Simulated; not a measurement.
**Single-point calculation, with input and output: B2H2O**

B2H2O, computed with RKS PBE-D4/def2-TZVPP.

The geometry comes from this level: PBE0-D4/def2-TZVP.

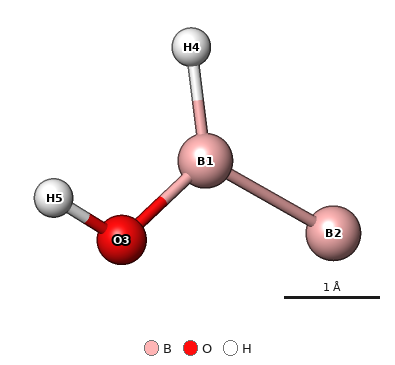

Figure 1. The structure as given in the input (ball-and-stick view, seen at a tilt; atoms are numbered from 1 in the order of the input).

### Input
```yaml
crystal:
  periodic: [false, false, false]
  atoms:
    - {symbol: B, position_ang: [-0.369734, -0.239550, -0.090001]}
    - {symbol: B, position_ang: [0.553960, 1.241889, -0.432559]}
    - {symbol: O, position_ang: [0.161081, -1.082452, 0.820982]}
    - {symbol: H, position_ang: [-1.418856, -0.507794, -0.625800]}
    - {symbol: H, position_ang: [-0.360684, -1.874543, 0.985223]}
basis:
  gaussian: {orbitals: def2-TZVPP}
hamiltonian: {xc: pbe, dispersion: d4}
```

Hardware: 2 threads of Arm Neoverse V2, 23 GiB of memory available, shared host.

Command:
```bash
dft run in.yaml --threads 2 --pin off --events-out ev --progress --plain --max-ram 4352MiB
```

### Output
```
Functional definition: PBE
  name "PBE"
  cite "Perdew, Burke & Ernzerhof, Phys. Rev. Lett. 77, 3865 (1996) doi:10.1103/PhysRevLett.77.3865"
  parent pbe
  parameter kappa = 0.804
  parameter beta = 0.06672455060314922
  exchange = pbe_x(kappa = kappa, mu = beta*pi^2/3)
  correlation = pbe_c(beta = beta)
607 factors; their error is unknown
mean field evaluation 1: about -3419.8528 eV, gradient 5.4e1 eV
mean field evaluation 2: about -3390.7127 eV, gradient 1.3e2 eV
mean field evaluation 4: about -3425.0111 eV, gradient 6.3e0 eV
mean field evaluation 8: about -3425.1193 eV, gradient 2.0e-1 eV
mean field evaluation 16: about -3425.1062 eV, gradient 2.0e-4 eV
mean field -3425.10623984 eV, -125.8703326938 hartree, gradient 8.3e-5 eV, S^2 0.000000; 1 other end points of the search recorded, 0 dependent functions left out
reference -3425.10627503 eV, -125.8703339870 hartree; 10, 10 occupied and 111, 111 virtual orbitals, 607 factors
Total energy: -3425.16632223 eV, -125.8725406810 hartree
```

### Key numbers

| quantity | value |
| --- | --- |
| outcome | converged |
| total energy | −3425.1663 eV |
| mean-field energy | −3425.1063 eV |
| dispersion energy | −0.0600 eV |
| SCF solution under orbital rotations | stable |
| wall time | 1.1 s (CPU time 2.1 s) |
| peak memory | 0.14 GiB |
